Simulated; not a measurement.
# The refractive index n and extinction coefficient k of GaS

GaS in the hexagonal space group P6₃/mmc, a = 3.585 Å and c = 15.500 Å. The run used LDA, for independent particles, on a mesh of 9 × 9 × 2 k-points with the bands interpolated in between, with Gaussian lines of 0.17 eV full width. The curves follow from the dielectric function for the field along the optic axis.

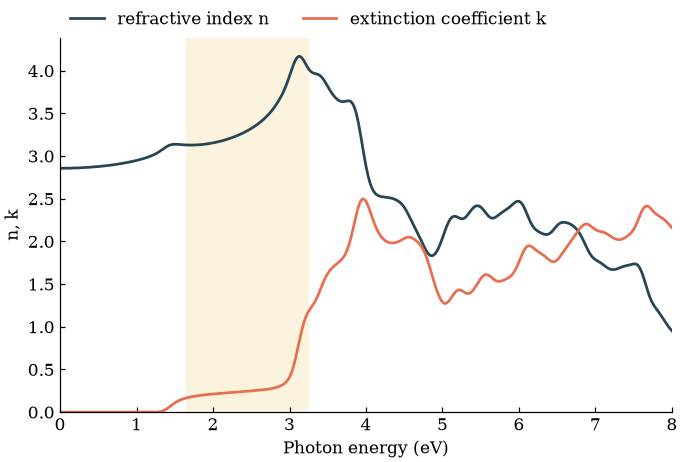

Far below the gap n is 2.86, and at 1 eV it has grown to 2.95. The smallest vertical gap is 1.40 eV. n is largest at 3.1 eV, with 4.17. Visible light is shaded.

Excitons are missing, so measured absorption is stronger near its onset. Local fields are left out too. Since LDA tends to underestimate gaps, a measured spectrum probably starts at higher energy, and what the run absorbs below the true gap is an error of the functional.

Values given without a source come from calculations.

The run (SCF, optical response and bands, LDA, GaS, 8 atoms, k-mesh 7×7×2, cutoff 420 eV, dense mesh 9×9×2) took 78 s on 4 threads of AMD EPYC 7R43 (Zen 3), shared host.
